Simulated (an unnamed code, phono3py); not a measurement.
## Heat carried by phonons in AlAs (F-43m)

Aim: the lattice thermal conductivity of AlAs against temperature, and which phonons carry it.

Experimental results on record:
- thermal conductivity 98 W/m/K near room temperature (given in “Combining the AFLOW GIBBS and Elastic Libraries to efficiently and robustly screen thermo-mechanical properties of solids”, 2017, arXiv:1611.05714)

Program: the unnamed code. Level of theory: DFT LDA, scalar-relativistic, plane waves, PAW. Results are calculated unless marked as measured.

**1. Starting point**

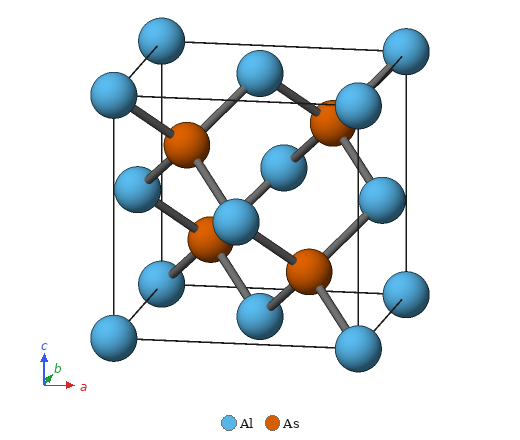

The starting structure, seen slightly off an axis (aluminium blue, arsenic orange). This picture shows the conventional cell, with its axes. Bonds to atoms that aren't drawn are left out. Some periodic images of atoms are drawn too.

**2. Probe on a coarse mesh**

Before spending time, one coarse run tells the gap and the pressure of the starting cell.

Contents of input.yaml:

```yaml
crystal:
  lattice:
    - [0.0, 2.8304, 2.8304]
    - [2.8304, 0.0, 2.8304]
    - [2.8304, 2.8304, 0.0]
  atoms:
    - { symbol: Al, position: [0.0, 0.0, 0.0] }
    - { symbol: As, position: [0.25, 0.25, 0.25] }
kpoints:
  mp_grid: { grid: [6, 6, 6] }
hamiltonian:
  xc: lda
scf:
  occupations: { method: gaussian, width: 0.1 }
output:
  forces: true
  stress: true
  eigenvalues: true
```

Launch:

```bash
dft run input.yaml --threads 4 --pin off --max-ram 16384MiB --backend cpu --events-out ev --progress --plain --runs-dir out
```

Numbers of over 12 decimals in the logs are rounded to 6 here.

What it wrote:

```text
Engine: dft, aarch64-unknown-linux-gnu
Pseudopotentials: kind: paw
Pseudopotential: Al, paw, valence charge 3, recommended cutoff 420 eV (normal), Al.paw
Pseudopotential: As, paw, valence charge 15, recommended cutoff 420 eV (normal), As.paw
Functional definition: SPW92
  exchange = slater_x
  correlation = pw_c
Crystal: 2 atoms, lattice volume = 45.350 Å³
Basis set: ecut = 420 eV, 893 PW (Γ)
Bands: 13, of which v1, the nominal top of the filled ones, is band 9 counted from 1 (8 counted from 0)
Symmetry: 24 space group operations
Space group: F-43m (ITA 216), of the structure as read, at distance tolerance 3.6e-5 Å
k-points: 16 of 216 (time reversal used)
Non-local potential: Al, projectors of the file, l = 0: 2, l = 1: 2, l = 2: 1
Non-local potential: As, projectors of the file, l = 0: 2, l = 1: 2, l = 2: 3, l = 3: 1
PAW form: soft (Blöchl's): semilocal exchange-correlation on the pseudo side does not see the compensation charge
PAW frozen core: Al, regenerated for the run's functional, and the local potential with it (the file was generated under x = pbe(κ = 0.804, μ = 0.219515), c = pbe(β = 0.066725))
PAW frozen core: As, regenerated for the run's functional, and the local potential with it (the file was generated under x = pbe(κ = 0.804, μ = 0.219515), c = pbe(β = 0.066725))
PAW one-centre angular grid: Al, 110 points (default); XC on 64 Gauss nodes
PAW one-centre angular grid: As, 590 points (default); XC on 64 Gauss nodes
Initial density: superposition of atomic densities (neutral atoms: chi_scale 0, normalization atom), corrected by the library's trained network
Initial wavefunctions: pseudopotential atomic-orbital guess
Functional: x = slater, c = lda
SCF iter   1: F=—  HF=-5287.476707 eV  |F-HF|=—  |Δ(HF+E_count)|=         —  Δρ=3.90e-3  dr2=3.54e-3  ethr=1.77e-3  ⟨swp⟩=5.2  Hψ=1214  notcnv=0
preconditioner: auto → none  [insulator: Δε(μ)=1.341 eV  Ē_g=9.854 eV  σ=0.100 eV  W_gap=1.00  n_scr=14 (ndim 8)  ℏωp=15.6 eV  f_vac=0.006  D(μ)=0.00/eV (n_scr^D=0)  ε∞_Penn≈3.5]
SCF iter   2: F=—  HF=-5287.475766 eV  |F-HF|=—  |Δ(HF+E_count)|=   9.40e-4  Δρ=1.93e-3  dr2=7.91e-4  ethr=1.97e-5  ⟨swp⟩=1.4  Hψ=353  notcnv=0
SCF iter   3: F=—  HF=-5287.475659 eV  |F-HF|=—  |Δ(HF+E_count)|=   1.07e-4  Δρ=1.35e-4  dr2=8.36e-6  ethr=4.39e-6  ⟨swp⟩=1.4  Hψ=244  notcnv=0
SCF iter   4: F=—  HF=-5287.475657 eV  |F-HF|=—  |Δ(HF+E_count)|=   2.70e-6  Δρ=1.42e-5  dr2=6.59e-8  ethr=4.64e-8  ⟨swp⟩=2.0  Hψ=349  notcnv=0
iter 5 did not close the SCF: its close was put off for the readings that it lacked (scf_convergence_deferred on its scf_iter line)
SCF iter   5: F=-5287.475656 eV  HF=-5287.475656 eV  |F-HF|=4.27e-8  |Δ(HF+E_count)|=   3.41e-7  Δρ=1.03e-5  dr2=2.54e-8  ethr=3.66e-10  ⟨swp⟩=2.0  Hψ=352  notcnv=0
SCF iter   6: F=-5287.475656 eV  HF=-5287.475656 eV  |F-HF|=9.48e-9  |Δ(HF+E_count)|=   1.51e-8  Δρ=2.96e-6  dr2=5.48e-9  ethr=1.41e-10  ⟨swp⟩=2.0  Hψ=711  notcnv=0
SCF 1 converged in 6 iterations: F = -5287.475656 eV  dr2 = 5.48e-9
  greatest PAW one-centre occupation: 0.999 electrons in one spin orbital (limit 2), on the As atom at site 1 (counted from 0), in its partial waves of l = 2
SCF converged after 6 iterations
Free energy (F): -5287.475656 eV
Harris-Foulkes:  -5287.475656 eV  (|F-HF|=9.48e-9)
Internal energy: -5287.475656 eV  (E = F + TS)
E sigma→0 (E₀):  -5287.475656 eV
Fermi energy:    6.799699 eV
--- Per-component energies (eV) ---
  E_band       = -272.305807
  E_kinetic    = 127.364220
  E_local      = -2122.671832  (includes V_loc(G=0)·N_el)
  E_nonlocal   = -654.139852
  E_hartree    = 1132.046475
  E_xc         = -118.396404
  E_vxc        = -109.058343  (∫ρ·V_xc dr)
  E_paw        = -2197.473157  (= ΣΔE_a)
  E_vpaw       = 222.103522  (= ΣTr[D̂ρ^β])
  E_aug_tail   = 0.000005  (compensation charges beyond the density's cutoff)
  E_ewald      = -1456.336059
  E_core_change = 2.130947  (= ΣΔE_core)
  E_smearing   = -0.000000  (= −TS)
  E_closure    = 0.000000  (closes the sum)
  Σ components = -5287.475656   (vs F -5287.475656, Δ=0.00e0)
--- Forces (eV/Å), atoms counted from 1 ---
  atom   1  Al     0.00000000    -0.00000000     0.00000000
  atom   2  As    -0.00000000    -0.00000000     0.00000000
  max |Σ_I F_I| component: 1.90e-16 eV/Å
--- Stress (GPa, compression-positive) ---
       -1.216580      -0.000000      -0.000000
       -0.000000      -1.216580       0.000000
       -0.000000       0.000000      -1.216580
  P = ⅓ Tr σ = -1.2166 GPa (-12.166 kbar)
--- Band table (eV; the first three rows and the last of 16) ---
  k-point 0: bands = [... 5 lower, -5.7833, 6.1267, 6.1267, 6.1267, 7.9732, 10.3891, 10.3891, 10.3891]
  k-point 1: bands = [... 5 lower, -5.5169, 3.9968, 5.8652, 5.8652, 8.8152, 10.8216, 10.8216, 11.2226]
  k-point 2: bands = [... 5 lower, -4.8444, 1.6115, 5.4673, 5.4673, 8.3690, 10.9571, 10.9571, 13.4799]
  k-point 15: bands = [... 5 lower, -3.8142, 0.9288, 3.1818, 3.4325, 9.2190, 10.1660, 13.1608, 13.8765]
```

It took 0.44 s on 4 threads of Arm Neoverse V1, shared host; peak memory 0.28 GiB.

This step gave:

* pressure: -1.217 GPa
* gap on the k-mesh: 1.346 eV
* volume per atom: 22.67 Å³

The start is under -1.2 GPa at this level and looks like an insulator or semiconductor on this mesh.

**3. Relaxation**

Phonons are second derivatives about a minimum, so cell and atoms are relaxed first, inside the symmetry of the start.

input.yaml, the sections that differ from step 2:

```yaml
kpoints:
  mp_grid: { grid: [8, 8, 8] }
scf:
  occupations: { method: gaussian, width: 0.02 }
output:
  forces: true
  stress: true
  eigenvalues: true
  write_density: true
  write_potential: true
  elf: true
  volumetric_format: npy
relax:
  adjacent_minimum: "off"
  f_tol: 0.005
  max_steps: 80
  cell: { stress_tol: 0.05 }
# crystal, hamiltonian: as in step 2
```

What it wrote:

```text
[...]
Crystal: 2 atoms, lattice volume = 45.350 Å³
Basis set: ecut = 420 eV, 893 PW (Γ)
Bands: 13, of which v1, the nominal top of the filled ones, is band 9 counted from 1 (8 counted from 0)
Symmetry: 24 space group operations
[...]
k-points: 29 of 512 (time reversal used)
[...]
SCF iter   1: F=—  HF=-5287.488110 eV  |F-HF|=—  |Δ(HF+E_count)|=         —  Δρ=4.01e-3  dr2=4.03e-3  ethr=1.77e-3  ⟨swp⟩=6.0  Hψ=2368  notcnv=0
[...]
SCF iter   6: F=-5287.487017 eV  HF=-5287.487017 eV  |F-HF|=3.33e-10  |Δ(HF+E_count)|=   3.83e-8  Δρ=2.73e-6  dr2=1.70e-9  ethr=1.67e-10  ⟨swp⟩=5.1  Hψ=2017  notcnv=0
SCF 1 converged in 6 iterations: F = -5287.487017 eV  dr2 = 1.70e-9
[...]
relax step   1: F+E_penalty+E_count = -5287.48701721 eV  Δ(F+E_penalty+E_count) = +0.000e0 eV  max|allowed force component| = 8.847e-17 eV/Å  Δτ_max = 0.0000 Å  P = -1.229 GPa  Ω = 45.350 Å³  (6 SCF iters, dr2 threshold 1.00e-7 eV, accepted)
Crystal: 2 atoms, lattice volume = 44.691 Å³
[...]
iter 1 solved again at ethr=2.09e-6 eV; its pass at ethr=3.10e-3 eV (dr2=3.76e-4 eV) is discarded
[...]
SCF iter   4: F=-5287.490044 eV  HF=-5287.490044 eV  |F-HF|=4.07e-8  |Δ(HF+E_count)|=   1.77e-6  Δρ=2.22e-5  dr2=1.36e-7  ethr=1.11e-9  ⟨swp⟩=6.2  Hψ=2239  notcnv=0
SCF 2 converged in 4 iterations: F = -5287.490044 eV  dr2 = 1.36e-7
relax step   2: F+E_penalty+E_count = -5287.49004406 eV  Δ(F+E_penalty+E_count) = -3.027e-3 eV  max|allowed force component| = 3.444e-17 eV/Å  Δτ_max = 0.0000 Å  P = -0.163 GPa  Ω = 44.691 Å³  energy of the carried Pulay correction = +1.368e-4 eV  (4 SCF iters, dr2 threshold 2.00e-7 eV, accepted)
Crystal: 2 atoms, lattice volume = 44.592 Å³
[...]
SCF iter   4: F=-5287.490114 eV  HF=-5287.490114 eV  |F-HF|=8.12e-10  |Δ(HF+E_count)|=   5.49e-8  Δρ=3.66e-6  dr2=3.58e-9  ethr=3.69e-10  ⟨swp⟩=7.2  Hψ=2064  notcnv=0
SCF 3 converged in 4 iterations: F = -5287.490114 eV  dr2 = 3.58e-9
relax step   3: F+E_penalty+E_count = -5287.49011388 eV  Δ(F+E_penalty+E_count) = -6.982e-5 eV  max|allowed force component| = 1.941e-17 eV/Å  Δτ_max = 0.0000 Å  P = +0.004 GPa  Ω = 44.592 Å³  energy of the carried Pulay correction = +1.575e-4 eV  (4 SCF iters, dr2 threshold 6.64e-8 eV, accepted)
[...]
SCF iter   5: F=-5287.489962 eV  HF=-5287.489962 eV  |F-HF|=9.09e-13  |Δ(HF+E_count)|=  3.09e-11  Δρ=4.78e-8  dr2=3.56e-13  ethr=1.00e-12  ⟨swp⟩=5.0  Hψ=1360  notcnv=0
SCF 4 converged in 5 iterations: F = -5287.489962 eV  dr2 = 3.56e-13
relax step   4: F+E_penalty+E_count = -5287.48996166 eV  Δ(F+E_penalty+E_count) = +1.522e-4 eV  max|allowed force component| = 1.070e-17 eV/Å  Δτ_max = 0.0000 Å  P = -0.000 GPa  Ω = 44.592 Å³  stress off target by 6.12e-5 GPa  SCF on the basis re-selected at this cell (its energy is not comparable with the rows above)  (5 SCF iters)
basis re-selected at this cell: Δ(F+E_penalty+E_count) = +1.522e-4 eV, ΔP = -0.005 GPa vs the last step (what re-selecting the basis moved, of the pressure what is left beyond the Pulay correction that the steps carried, after the strain that the cell walked since its last selection, with what the two solves' SCF thresholds leave and, on support functions, any second-order correction that the steps lacked; it is no m [...]
SCF converged after 5 iterations
Free energy (F): -5287.489962 eV
[...]
Internal energy: -5287.489962 eV  (E = F + TS)
E sigma→0 (E₀):  -5287.489962 eV
Fermi energy:    6.967843 eV
[...]
--- Stress (GPa, compression-positive) ---
       -0.000061      -0.000000      -0.000000
       -0.000000      -0.000061       0.000000
       -0.000000       0.000000      -0.000061
  P = ⅓ Tr σ = -0.0001 GPa (-0.001 kbar)
--- Band table (eV; the first three rows and the last of 29) ---
  k-point 0: bands = [... 5 lower, -5.6979, 6.3061, 6.3061, 6.3061, 8.2878, 10.6025, 10.6025, 10.6025]
  k-point 1: bands = [... 5 lower, -5.5427, 4.8471, 6.1435, 6.1435, 9.0571, 10.8867, 10.8867, 10.9905]
  k-point 2: bands = [... 5 lower, -5.1118, 2.8633, 5.8231, 5.8231, 8.8724, 11.2230, 11.2230, 12.7303]
  k-point 28: bands = [... 5 lower, -3.6656, 1.1726, 3.0531, 3.4215, 10.5672, 11.9653, 11.9919, 12.3132]
--- Relaxed structure (3 steps of the walk, 3 accepted, 1 SCFs on fresh bases) ---
  F+E_penalty+E_count = -5287.48996166 eV   max|allowed force component| = 1.070e-17 eV/Å   (the final SCF, on the basis selected at the relaxed cell)
  cell:  # Å, volume = 44.5917 Å³
    - [0, 2.814544, 2.814544]
    - [2.814544, 0, 2.814544]
    - [2.814544, 2.814544, 0]
  atoms:
    - { symbol: Al, position: [0, 0, 0] }
    - { symbol: As, position: [0.250000, 0.250000, 0.250000] }
```

It took 2.3 s on 4 threads; peak memory 0.33 GiB.

The steps of the relaxation:

| step | energy less that of the first step (eV) | largest force component (eV/Å) | pressure (GPa) | volume (Å³) |
| --- | --- | --- | --- | --- |
| 1 | 0.0000 | 0.0000 | -1.23 | 45.35 |
| 2 | -0.0030 | 0.0000 | -0.16 | 44.69 |
| 3 | -0.0031 | 0.0000 | 0.00 | 44.59 |
| 4* | -0.0029 | 0.0000 | 0.00 | 44.59 |

Relaxation steps marked * repeat the geometry before them on a plane-wave basis chosen anew for their cell, so energy and pressure can jump there.

Forces are held to the 24 operations that the run works with; a distortion that breaks them can't arise in this run.

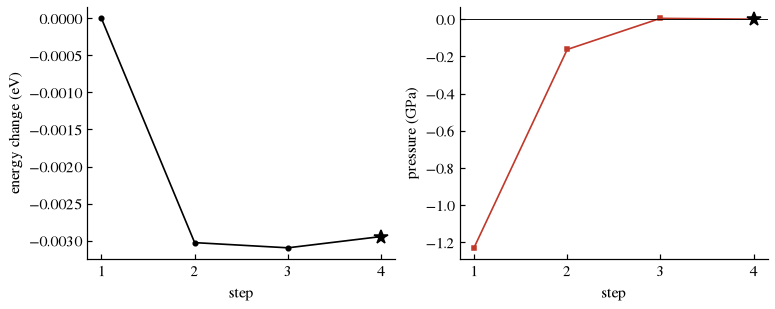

Energy and pressure along the relaxation. Stars mark steps on a basis chosen anew.

| conventional cell, symmetrised | before | after | change |
| --- | --- | --- | --- |
| a (Å) | 5.661 | 5.629 | -0.6 % |
| b (Å) | 5.661 | 5.629 | -0.6 % |
| c (Å) | 5.661 | 5.629 | -0.6 % |
| volume (Å³/atom) | 22.67 | 22.30 | -1.7 % |

The relaxed structure:

```xyz
2
Lattice="0.0000 2.8145 2.8145 2.8145 0.0000 2.8145 2.8145 2.8145 0.0000" Properties=species:S:1:pos:R:3 pbc="T T T"
Al    0.0000    0.0000    0.0000
As    1.4073    1.4073    1.4073
```

This step gave:

- pressure: -6.12e-5 GPa
- gap on the k-mesh: 1.323 eV
- volume per atom: 22.30 Å³

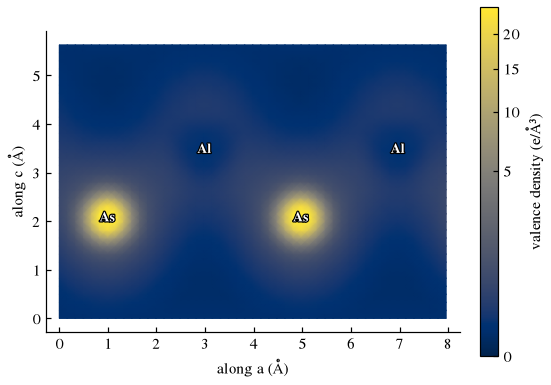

Valence density in the ac plane of a cell with a along [110], b along [-110] and c along [001] of the cube at fractional y = 0.000, with atoms of Al and As within 0.2 Å of it. It is the smooth field of the valence electrons, not physical close to the nuclei. The map starts off the cell's origin, so that atoms lie inside it. The colour scale is stretched toward low values.

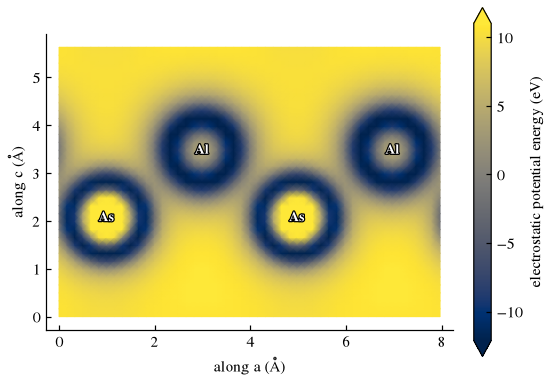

Electrostatic potential energy in the ac plane of a cell with a along [110], b along [-110] and c along [001] of the cube at fractional y = 0.000, with atoms of Al and As within 0.2 Å of it. With pseudopotentials it is smooth inside the atoms' cores, unlike the true potential. The map starts off the cell's origin, so that atoms lie inside it.

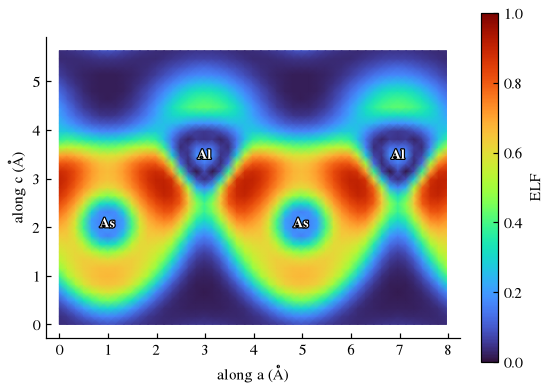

ELF in the ac plane of a cell with a along [110], b along [-110] and c along [001] of the cube at fractional y = 0.000, with atoms of Al and As within 0.2 Å of it. It is the smooth field of the valence electrons, not physical close to the nuclei. The map starts off the cell's origin, so that atoms lie inside it.

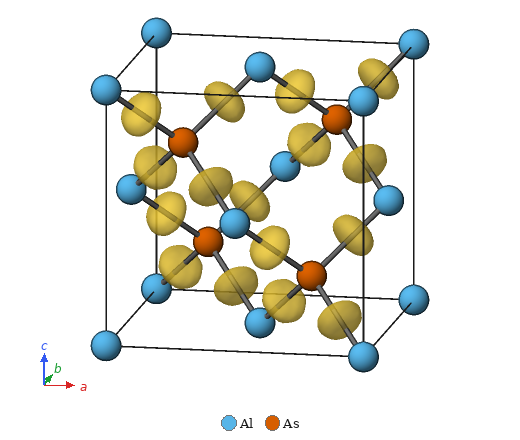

Surface of ELF = 0.83. Bonds to atoms that aren't drawn are left out.

The relaxation ends with a pressure of 0.00 GPa.

**4. Relaxing to small residual forces and stress**

The relaxation is repeated with tighter thresholds on force and stress, since phonons are sensitive to what is left; a change of mesh or smearing in the input moves the cell too.

Contents of input.yaml:

```yaml
crystal:
  lattice:
    - [0.0, 2.8145444998, 2.8145444998]
    - [2.8145444998, 0.0, 2.8145444998]
    - [2.8145444998, 2.8145444998, 0.0]
  atoms:
    - { symbol: Al, position: [0.0, 0.0, 0.0] }
    - { symbol: As, position: [0.25, 0.25, 0.25] }
kpoints:
  mp_grid: { grid: [9, 9, 9] }
hamiltonian:
  xc: lda
scf:
  occupations: { method: fixed }
output:
  forces: true
  stress: true
  eigenvalues: true
relax:
  adjacent_minimum: "off"
  f_tol: 0.001
  max_steps: 60
  cell: { stress_tol: 0.01 }
```

What it wrote:

```text
[...]
Crystal: 2 atoms, lattice volume = 44.592 Å³
Basis set: ecut = 420 eV, 893 PW (Γ)
Bands: 13, of which v1, the nominal top of the filled ones, is band 9 counted from 1 (8 counted from 0)
Symmetry: 24 space group operations
[...]
k-points: 35 of 729 (time reversal used)
[...]
k-point 34: bands = [... 5 lower, -3.7205, 1.1840, 3.0061, 3.6886, 10.3562, 11.5214, 11.7330, 13.4862]
--- Relaxed structure (1 steps of the walk, 1 accepted, 1 SCFs on fresh bases) ---
[...]
cell:  # Å, volume = 44.5917 Å³
    - [0.0, 2.8145444998, 2.8145444998]
    - [2.8145444998, 0.0, 2.8145444998]
    - [2.8145444998, 2.8145444998, 0.0]
  atoms:
    - { symbol: Al, position: [0.0, 0.0, 0.0] }
    - { symbol: As, position: [0.25, 0.25, 0.25] }
[key lines of the parts left out:]
SCF converged after 5 iterations
Free energy (F): -5287.491078 eV
Fermi energy:    6.305439 eV
P = ⅓ Tr σ = 0.0004 GPa (0.004 kbar)
```

Run time: 1.4 s. Hardware: 4 threads; peak memory 0.32 GiB; 4.8 s of CPU time.

Little changed from the start: no atom moved by 0.005 Å and no cell edge by 0.1 %.

Numbers from this step:

```yaml
pressure: 3.87e-4 GPa
gap_on_the_k_mesh: 1.394 eV
```

The residual pressure is 3.9e-4 GPa, small enough for phonons.

**5. A faulty attempt**

This input was changed on purpose, to see how the program answers.

input.yaml, the sections that differ from step 4:

```yaml
kpoints:
  mp_grid: { grid: [6, 6, 6] }
scf:
  occupations: { method: fixed }
  max_iter: 60
output:
  eigenvalues: true
phonons:
  supercell: [2, 2, 2]
  dielectric: false
  third_order: { supercell: [2, 2, 2], pair_cutoff: 1.0 }
  lattice_thermal_conductivity:
    qmesh: [9, 9, 9]
    temperatures: [300]
    isotope_mass_variance: [{ species: Al, variance: 0.0 }, { species: As, variance: 0.0 }]
# crystal, hamiltonian: as in step 4
# relax: removed
```

What it wrote:

```text
Error: invalid value for `phonons.third_order.pair_cutoff`: 1.0000 Å reaches no neighbour of site 0 of the crystal (counted from 0; the nearest site to it is 2.4375 Å away), so of that site only on-site third-order constants would be kept, which the sum rule sets to zero whatever the forces; raise pair_cutoff past that separation, and enlarge phonons.third_order.supercell if that is not below half its shortest translation
```

The job ended after 0.1 s (4 threads; peak memory 0.097 GiB).

The input was rejected at the start.

The program's message: “Error: invalid value for `phonons.third_order.pair_cutoff`: 1.0000 Å reaches no neighbour of site 0 of the crystal (counted from 0; the nearest site to it is 2.4375 Å away), so of that site only on-si …”

The fault put into the input: a pair cutoff that reaches no neighbour.

(Continued in part 2 of 3.)

[Logs are printed without paths, hosts, clocks, repeated set-up lines and the standing remarks that a program may print on its own settings, such as how far it seeks lower states.]

[Hosts, paths, dates, database ids (printed as entryN), source tags and the programs' standing remarks are cut or masked in the printed files.]

[A step with changed settings may run another functional than the one named; its input shows which.]
